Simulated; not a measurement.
**Geometry relaxation, with input and output: Fe₂Si (part 1 of 2)**

System: Fe₂Si (P-3m1, 6 atoms in the cell).
Method: DFT revPBE + D4, scalar-relativistic, plane waves, PAW, spin-polarised.

The structure derives from an entry of the Crystallography Open Database. It belongs to a series of runs on one base structure; here: volume × 1.04. Figures and captions count atoms from 1; the log counts them from 0 in places.

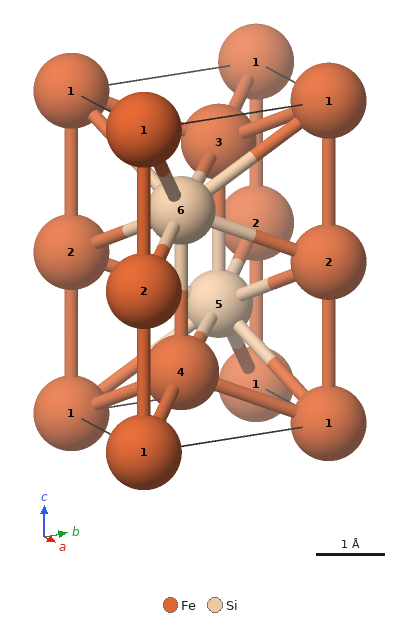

Fig. 1: The structure as given in the input (ball-and-stick view of the cell of the calculation, seen slightly off an axis; atoms are numbered from 1 in the order of the input). An atom can appear more than once, as a periodic image.

**Input file**
```yaml
crystal:
  lattice:
    - [3.9345378555, 0.0, 0.0]
    - [-1.9672689277, 3.407409735, 0.0]
    - [0.0, 0.0, 4.8420811219]
  atoms:
    - { symbol: Fe, position: [0.0, 0.0, 0.0], spin: 2.82 }
    - { symbol: Fe, position: [0.0, 0.0, 0.5], spin: 0.19 }
    - { symbol: Fe, position: [0.3333333333, 0.6666666667, 0.8222689322], spin: 0.78 }
    - { symbol: Fe, position: [0.6666666667, 0.3333333333, 0.1777310678], spin: 0.78 }
    - { symbol: Si, position: [0.3333333333, 0.6666666667, 0.320307842] }
    - { symbol: Si, position: [0.6666666667, 0.3333333333, 0.679692158] }
basis:
  ecutwfc: 420
  ecutrho_ratio: 4
kpoints:
  mp_grid: { grid: [6, 6, 6] }
hamiltonian:
  xc: revpbe
  dispersion: d4
scf:
  occupations: { method: gaussian, width: 0.05 }
output:
  forces: true
  stress: true
  eigenvalues: true
  populations: true
magnetization:
  spin_polarized: true
relax:
  f_tol: 0.01
  max_steps: 40
  cell: { stress_tol: 0.1, fix: [volume] }
```

Run on 4 threads of Arm Neoverse V1, 24 GiB of memory available, shared host.

Launch command:
```bash
dft run input.yaml --threads 4 --pin off --max-ram 8192MiB --backend cpu --events-out ev --progress --plain --runs-dir out
```

**What the program printed**
```
Engine: dft, aarch64-unknown-linux-gnu
Pseudopotentials: kind: paw
Pseudopotential: Fe, paw, valence charge 16, recommended cutoff 420 eV (normal), Fe.paw
Pseudopotential: Si, paw, valence charge 4, recommended cutoff 420 eV (normal), Si.paw
Functional definition: revPBE
  parameter kappa = 1.245
  parameter beta = 0.06672455060314922
  exchange = pbe_x(kappa = kappa, mu = beta*pi^2/3)
  correlation = pbe_c(beta = beta)
Crystal: 6 atoms, lattice volume = 64.916 Å³
Basis set: ecut = 420 eV, 1265 PW (Γ), exchange–correlation on 54×54×72 points (8 copies of the dense FFT grid, shifted against one another)
Bands: 46, of which v1, the nominal top of the filled ones, is band 36 counted from 1 (35 counted from 0)
Symmetry: 12 space group operations
Space group: P-3m1 (ITA 164), of the structure as read, at distance tolerance 4.0e-5 Å
Magnetic group: BNS 164.85 (UNI 1315), of the structure as read, at distance tolerance 4.0e-5 Å
k-points: 34 of 216
Non-local potential: Fe, projectors of the file, l = 0: 3, l = 1: 2, l = 2: 3, l = 3: 1
Non-local potential: Si, projectors of the file, l = 0: 2, l = 1: 2, l = 2: 2
PAW form: soft (Blöchl's): semilocal exchange-correlation on the pseudo side does not see the compensation charge
PAW frozen core: Fe, regenerated for the run's functional, and the local potential with it (the file was generated under x = pbe(κ = 0.804, μ = 0.2195149727645171), c = pbe(β = 0.06672455060314922))
PAW frozen core: Si, regenerated for the run's functional, and the local potential with it (the file was generated under x = pbe(κ = 0.804, μ = 0.2195149727645171), c = pbe(β = 0.06672455060314922))
PAW one-centre angular grid: Fe, 590 points (default); XC on 64 Gauss nodes
PAW one-centre angular grid: Si, 110 points (default); XC on 64 Gauss nodes
Initial density: superposition of atomic densities (chi_scale 0.1, normalization cell)
Starting moments: Σ|m| = 4.57 μB on 4 of 6 sites
Initial wavefunctions: pseudopotential atomic-orbital guess
Functional: x = revpbe(κ = 1.245, μ = 0.2195149727645171), c = pbe(β = 0.06672455060314922)
SCF iter   1: F=—  HF=-19215.027890 eV  |F-HF|=—  |Δ(HF+E_count)|=         —  Δρ=6.26e-2 (↑5.01e-2 ↓6.26e-2)  dr2=4.50e0  dr2_m=1.63e-1  M=4.111 μB ∫|m|=4.353 μB  β_m=0.30  ethr=3.10e-3  ⟨swp⟩=6.3  Hψ=11404  notcnv=0
Mixer restart at iter 1: flushing history
preconditioner: auto → Kerker (q_TF=auto, 2.776 Å⁻¹)  [metal: Δε(μ)=0.001 eV  Ē_g=6.280 eV  σ=0.050 eV  W_gap=0.01  n_scr=22 (ndim 8)  ℏωp=29.1 eV  f_vac=0.000  D(μ)=5.29/eV (n_scr^D=58)]
spin=Collinear: Kerker preconditioning applied to the charge; magnetization (m = ρ↑ − ρ↓) channel mixes plain (no charge-response kernel on spin).
SCF iter   2: F=—  HF=-19213.886225 eV  |F-HF|=—  |Δ(HF+E_count)|=    1.14e0  Δρ=3.08e-2 (↑1.75e-2 ↓3.08e-2)  dr2=6.38e-1  dr2_m=1.07e-1  M=4.123 μB ∫|m|=4.422 μB  β_m=0.37  ethr=3.10e-3  ⟨swp⟩=2.1  Hψ=5032  notcnv=0  defer=208
SCF iter   3: F=—  HF=-19216.064867 eV  |F-HF|=—  |Δ(HF+E_count)|=    2.18e0  Δρ=1.80e-2 (↑1.36e-2 ↓1.80e-2)  dr2=4.34e-1  dr2_m=4.50e-2  M=4.085 μB ∫|m|=4.445 μB  β_m=0.68  ethr=8.86e-4  ⟨swp⟩=2.0  Hψ=3606  notcnv=0  defer=208
SCF iter   4: F=—  HF=-19217.994821 eV  |F-HF|=—  |Δ(HF+E_count)|=    1.93e0  Δρ=1.41e-2 (↑1.41e-2 ↓1.23e-2)  dr2=4.83e-1  dr2_m=5.81e-3  M=4.022 μB ∫|m|=4.466 μB  β_m=0.75  ethr=6.03e-4  ⟨swp⟩=2.5  Hψ=5151  notcnv=0  defer=209
SCF iter   5: F=—  HF=-19218.277956 eV  |F-HF|=—  |Δ(HF+E_count)|=   2.83e-1  Δρ=9.89e-3 (↑9.89e-3 ↓7.37e-3)  dr2=1.39e-1  dr2_m=2.35e-3  M=4.013 μB ∫|m|=4.476 μB  β_m=0.58  ethr=6.03e-4  ⟨swp⟩=3.0  Hψ=5788  notcnv=0  defer=208
SCF iter   6: F=—  HF=-19218.240658 eV  |F-HF|=—  |Δ(HF+E_count)|=         —  Δρ=4.73e-3 (↑2.90e-3 ↓4.73e-3)  dr2=2.22e-2  dr2_m=6.86e-4  M=4.010 μB ∫|m|=4.494 μB  β_m=0.58  ethr=1.93e-4  ⟨swp⟩=2.7  Hψ=5814  notcnv=0  defer=206
Mixer restart at iter 6: flushing history
SCF iter   7: F=—  HF=-19218.254772 eV  |F-HF|=—  |Δ(HF+E_count)|=   1.41e-2  Δρ=1.17e-3 (↑1.17e-3 ↓8.21e-4)  dr2=4.89e-4  dr2_m=3.44e-4  M=4.011 μB ∫|m|=4.501 μB  β_m=0.60  ethr=3.08e-5  ⟨swp⟩=2.4  Hψ=5411  notcnv=0  defer=206
SCF iter   8: F=—  HF=-19218.254933 eV  |F-HF|=—  |Δ(HF+E_count)|=   1.61e-4  Δρ=1.69e-3 (↑1.23e-3 ↓1.69e-3)  dr2=4.39e-3  dr2_m=3.89e-5  M=4.012 μB ∫|m|=4.501 μB  β_m=0.60  ethr=6.79e-7  ⟨swp⟩=2.0  Hψ=6126  notcnv=0  defer=208
SCF iter   9: F=—  HF=-19218.255393 eV  |F-HF|=—  |Δ(HF+E_count)|=   4.60e-4  Δρ=3.16e-4 (↑3.16e-4 ↓2.91e-4)  dr2=1.20e-4  dr2_m=4.04e-6  M=4.013 μB ∫|m|=4.505 μB  β_m=0.73  ethr=6.79e-7  ⟨swp⟩=2.1  Hψ=6075  notcnv=0  defer=206
SCF iter  10: F=—  HF=-19218.255471 eV  |F-HF|=—  |Δ(HF+E_count)|=   7.83e-5  Δρ=3.05e-4 (↑3.05e-4 ↓2.20e-4)  dr2=8.04e-5  dr2_m=4.20e-6  M=4.013 μB ∫|m|=4.506 μB  β_m=0.63  ethr=1.66e-7  ⟨swp⟩=2.0  Hψ=5572  notcnv=0  defer=206
SCF iter  11: F=—  HF=-19218.255461 eV  |F-HF|=—  |Δ(HF+E_count)|=   1.04e-5  Δρ=6.49e-5 (↑6.49e-5 ↓4.93e-5)  dr2=1.71e-6  dr2_m=1.33e-6  M=4.013 μB ∫|m|=4.505 μB  β_m=0.81  ethr=1.12e-7  ⟨swp⟩=2.0  Hψ=5005  notcnv=0  defer=206
SCF iter  12: F=—  HF=-19218.255462 eV  |F-HF|=—  |Δ(HF+E_count)|=   1.21e-6  Δρ=3.50e-5 (↑1.73e-5 ↓3.50e-5)  dr2=1.26e-6  dr2_m=7.31e-8  M=4.013 μB ∫|m|=4.506 μB  β_m=0.83  ethr=2.38e-9  ⟨swp⟩=2.0  Hψ=5510  notcnv=0  defer=206
SCF iter  13: F=—  HF=-19218.255462 eV  |F-HF|=—  |Δ(HF+E_count)|=   1.81e-7  Δρ=4.15e-5 (↑4.15e-5 ↓1.47e-5)  dr2=1.10e-6  dr2_m=2.23e-7  M=4.013 μB ∫|m|=4.506 μB  β_m=0.77  ethr=1.76e-9  ⟨swp⟩=2.0  Hψ=5286  notcnv=0  defer=206
SCF iter  14: F=—  HF=-19218.255462 eV  |F-HF|=—  |Δ(HF+E_count)|=   8.97e-8  Δρ=1.26e-5 (↑1.26e-5 ↓7.40e-6)  dr2=1.56e-7  dr2_m=2.14e-8  M=4.013 μB ∫|m|=4.506 μB  β_m=0.88  ethr=1.53e-9  ⟨swp⟩=2.0  Hψ=3704  notcnv=0  defer=206
SCF iter  15: F=—  HF=-19218.255462 eV  |F-HF|=—  |Δ(HF+E_count)|=   1.23e-8  Δρ=5.25e-6 (↑5.25e-6 ↓2.04e-6)  dr2=1.17e-8  dr2_m=6.17e-9  M=4.013 μB ∫|m|=4.506 μB  β_m=0.94  ethr=2.17e-10  ⟨swp⟩=2.0  Hψ=4061  notcnv=0  defer=206
SCF iter  16: F=-19218.255462 eV  HF=-19218.255462 eV  |F-HF|=1.74e-8  |Δ(HF+E_count)|=  8.73e-10  Δρ=3.55e-6 (↑2.11e-6 ↓3.55e-6)  dr2=1.84e-8  dr2_m=7.25e-10  M=4.013 μB ∫|m|=4.506 μB  ethr=1.62e-11  ⟨swp⟩=7.2  Hψ=11415  notcnv=0
SCF 1 converged in 16 iterations: F = -19218.255462 eV  dr2 = 1.84e-8
  greatest PAW one-centre occupation: 1.002 electrons in one spin orbital (limit 2), on the Fe atom at site 0 (counted from 0), in its partial waves of l = 1
relax step   1: F+E_penalty+E_count = -19218.25546209 eV  Δ(F+E_penalty+E_count) = +0.000e0 eV  max|allowed force component| = 3.173e-2 eV/Å  Δτ_max = 0.0000 Å  P = -9.260 GPa  Ω = 64.916 Å³  fix = [volume]  reactions: volume -9.260 GPa  (16 SCF iters, dr2 threshold 1.00e-7 eV, accepted)
Initial density: handed on by an earlier stage of this run
Starting moments: Σ|m| = 4.57 μB on 4 of 6 sites; this step starts from the density that it was given
Initial wavefunctions: those handed on with the density
iter 1 solved again at ethr=3.23e-8 eV; its pass at ethr=3.10e-3 eV (dr2=2.32e-5 eV) is discarded
SCF iter   1: F=—  HF=-19218.255604 eV  |F-HF|=—  |Δ(HF+E_count)|=         —  Δρ=2.46e-4 (↑1.58e-4 ↓2.46e-4)  dr2=2.28e-5  dr2_m=1.43e-5  M=4.013 μB ∫|m|=4.506 μB  β_m=0.65  ethr=3.23e-8  ⟨swp⟩=2.4  Hψ=11749  notcnv=0
preconditioner: auto → none  [metal: Δε(μ)=0.008 eV  Ē_g=6.123 eV  σ=0.050 eV  W_gap=0.09  n_scr=8 (ndim 8)  ℏωp=29.1 eV  f_vac=0.000  D(μ)=3.96/eV (n_scr^D=40)]
SCF iter   2: F=—  HF=-19218.255605 eV  |F-HF|=—  |Δ(HF+E_count)|=   7.45e-7  Δρ=1.80e-4 (↑1.80e-4 ↓1.03e-4)  dr2=2.21e-5  dr2_m=9.49e-6  M=4.013 μB ∫|m|=4.506 μB  β_m=0.51  ethr=3.17e-8  ⟨swp⟩=2.0  Hψ=4758  notcnv=0
SCF iter   3: F=—  HF=-19218.255606 eV  |F-HF|=—  |Δ(HF+E_count)|=   1.69e-6  Δρ=1.18e-4 (↑5.86e-5 ↓1.18e-4)  dr2=8.18e-6  dr2_m=3.23e-6  M=4.013 μB ∫|m|=4.506 μB  β_m=0.51  ethr=3.07e-8  ⟨swp⟩=2.1  Hψ=4611  notcnv=0
SCF iter   4: F=—  HF=-19218.255605 eV  |F-HF|=—  |Δ(HF+E_count)|=   1.19e-6  Δρ=6.91e-5 (↑6.91e-5 ↓3.09e-5)  dr2=1.50e-6  dr2_m=1.17e-6  M=4.013 μB ∫|m|=4.506 μB  β_m=0.54  ethr=1.14e-8  ⟨swp⟩=2.4  Hψ=4862  notcnv=0
SCF iter   5: F=—  HF=-19218.255605 eV  |F-HF|=—  |Δ(HF+E_count)|=   6.12e-8  Δρ=2.82e-5 (↑1.54e-5 ↓2.82e-5)  dr2=3.06e-7  dr2_m=1.93e-7  M=4.013 μB ∫|m|=4.506 μB  β_m=0.57  ethr=2.09e-9  ⟨swp⟩=2.1  Hψ=5049  notcnv=0
SCF iter   6: F=—  HF=-19218.255605 eV  |F-HF|=—  |Δ(HF+E_count)|=   1.26e-8  Δρ=1.04e-5 (↑1.04e-5 ↓7.55e-6)  dr2=4.76e-8  dr2_m=2.61e-8  M=4.013 μB ∫|m|=4.506 μB  β_m=0.62  ethr=4.25e-10  ⟨swp⟩=2.0  Hψ=4392  notcnv=0
SCF iter   7: F=—  HF=-19218.255605 eV  |F-HF|=—  |Δ(HF+E_count)|=   2.41e-8  Δρ=6.61e-6 (↑6.61e-6 ↓4.75e-6)  dr2=3.48e-8  dr2_m=6.68e-9  M=4.013 μB ∫|m|=4.506 μB  β_m=0.53  ethr=6.62e-11  ⟨swp⟩=2.1  Hψ=5598  notcnv=0
SCF iter   8: F=-19218.255605 eV  HF=-19218.255605 eV  |F-HF|=2.36e-10  |Δ(HF+E_count)|=   7.56e-9  Δρ=8.46e-7 (↑8.46e-7 ↓8.25e-7)  dr2=4.79e-10  dr2_m=2.44e-10  M=4.013 μB ∫|m|=4.506 μB  ethr=4.84e-11  ⟨swp⟩=2.0  Hψ=10484  notcnv=0
SCF 2 converged in 8 iterations: F = -19218.255605 eV  dr2 = 4.79e-10
relax step   2: F+E_penalty+E_count = -19218.25560520 eV  Δ(F+E_penalty+E_count) = -1.431e-4 eV  max|allowed force component| = 2.125e-2 eV/Å  Δτ_max = 0.0015 Å  P = -9.237 GPa  Ω = 64.916 Å³  energy of the carried Pulay correction = -5.368e-18 eV  fix = [volume]  reactions: volume -9.237 GPa  (8 SCF iters, dr2 threshold 6.29e-8 eV, accepted)
iter 1 solved again at ethr=2.64e-8 eV; its pass at ethr=3.10e-3 eV (dr2=1.90e-5 eV) is discarded
SCF iter   1: F=—  HF=-19218.255678 eV  |F-HF|=—  |Δ(HF+E_count)|=         —  Δρ=2.88e-4 (↑1.80e-4 ↓2.88e-4)  dr2=1.95e-5  dr2_m=2.21e-5  M=4.013 μB ∫|m|=4.507 μB  β_m=0.65  ethr=2.64e-8  ⟨swp⟩=2.6  Hψ=12721  notcnv=0
preconditioner: auto → none  [metal: Δε(μ)=0.017 eV  Ē_g=6.126 eV  σ=0.050 eV  W_gap=0.19  n_scr=8 (ndim 8)  ℏωp=29.1 eV  f_vac=0.000  D(μ)=3.95/eV (n_scr^D=40)]
SCF iter   2: F=—  HF=-19218.255676 eV  |F-HF|=—  |Δ(HF+E_count)|=   2.02e-6  Δρ=2.30e-4 (↑2.30e-4 ↓9.72e-5)  dr2=2.02e-5  dr2_m=1.29e-5  M=4.013 μB ∫|m|=4.507 μB  β_m=0.62  ethr=2.64e-8  ⟨swp⟩=2.0  Hψ=5141  notcnv=0
SCF iter   3: F=—  HF=-19218.255688 eV  |F-HF|=—  |Δ(HF+E_count)|=   1.14e-5  Δρ=1.63e-4 (↑6.59e-5 ↓1.63e-4)  dr2=2.09e-5  dr2_m=3.26e-6  M=4.013 μB ∫|m|=4.507 μB  β_m=0.57  ethr=2.64e-8  ⟨swp⟩=2.2  Hψ=5505  notcnv=0
SCF iter   4: F=—  HF=-19218.255682 eV  |F-HF|=—  |Δ(HF+E_count)|=   5.22e-6  Δρ=7.61e-5 (↑7.61e-5 ↓3.94e-5)  dr2=1.71e-6  dr2_m=1.74e-6  M=4.013 μB ∫|m|=4.507 μB  β_m=0.75  ethr=2.64e-8  ⟨swp⟩=2.0  Hψ=4474  notcnv=0
SCF iter   5: F=—  HF=-19218.255683 eV  |F-HF|=—  |Δ(HF+E_count)|=   8.69e-7  Δρ=3.02e-5 (↑3.02e-5 ↓1.53e-5)  dr2=6.95e-7  dr2_m=1.03e-7  M=4.013 μB ∫|m|=4.507 μB  β_m=0.64  ethr=2.37e-9  ⟨swp⟩=2.2  Hψ=5054  notcnv=0
SCF iter   6: F=—  HF=-19218.255683 eV  |F-HF|=—  |Δ(HF+E_count)|=   2.11e-7  Δρ=9.96e-6 (↑9.65e-6 ↓9.96e-6)  dr2=1.18e-7  dr2_m=1.66e-8  M=4.013 μB ∫|m|=4.507 μB  β_m=0.56  ethr=9.65e-10  ⟨swp⟩=2.0  Hψ=5474  notcnv=0
SCF iter   7: F=—  HF=-19218.255683 eV  |F-HF|=—  |Δ(HF+E_count)|=   1.00e-8  Δρ=2.45e-6 (↑2.23e-6 ↓2.45e-6)  dr2=1.85e-8  dr2_m=7.26e-10  M=4.013 μB ∫|m|=4.507 μB  β_m=0.52  ethr=1.64e-10  ⟨swp⟩=2.0  Hψ=4913  notcnv=0
SCF iter   8: F=—  HF=-19218.255683 eV  |F-HF|=—  |Δ(HF+E_count)|=   3.19e-9  Δρ=1.78e-6 (↑1.78e-6 ↓7.98e-7)  dr2=3.43e-9  dr2_m=5.11e-10  M=4.013 μB ∫|m|=4.507 μB  β_m=0.76  ethr=2.57e-11  ⟨swp⟩=2.0  Hψ=4313  notcnv=0
SCF iter   9: F=—  HF=-19218.255683 eV  |F-HF|=—  |Δ(HF+E_count)|=   1.39e-8  Δρ=5.72e-7 (↑3.12e-7 ↓5.72e-7)  dr2=2.73e-10  dr2_m=7.79e-11  M=4.013 μB ∫|m|=4.507 μB  β_m=0.88  ethr=4.77e-12  ⟨swp⟩=2.6  Hψ=5335  notcnv=0
SCF iter  10: F=-19218.255683 eV  HF=-19218.255683 eV  |F-HF|=1.17e-9  |Δ(HF+E_count)|=   1.44e-9  Δρ=7.92e-7 (↑5.88e-7 ↓7.92e-7)  dr2=1.20e-9  dr2_m=1.63e-11  M=4.013 μB ∫|m|=4.507 μB  ethr=1.00e-12  ⟨swp⟩=1.0  Hψ=8943  notcnv=0
SCF 3 converged in 10 iterations: F = -19218.255683 eV  dr2 = 1.20e-9
relax step   3: F+E_penalty+E_count = -19218.25568313 eV  Δ(F+E_penalty+E_count) = -7.793e-5 eV  max|allowed force component| = 1.157e-3 eV/Å  Δτ_max = 0.0027 Å  P = -9.201 GPa  Ω = 64.916 Å³  energy of the carried Pulay correction = +4.294e-17 eV  fix = [volume]  reactions: volume -9.201 GPa  (10 SCF iters, dr2 threshold 2.82e-8 eV, accepted)
Initial wavefunctions: pseudopotential atomic-orbital guess (no wavefunctions were taken with the density)
iter 1 solved again at ethr=8.96e-8 eV; its pass at ethr=3.10e-3 eV (dr2=6.45e-5 eV) is discarded
```

The run behind this (6 atoms in its input) took 21 s of wall time on 4 threads of Arm Neoverse V1. The machine was shared, so the time is rough. The program was a development build.
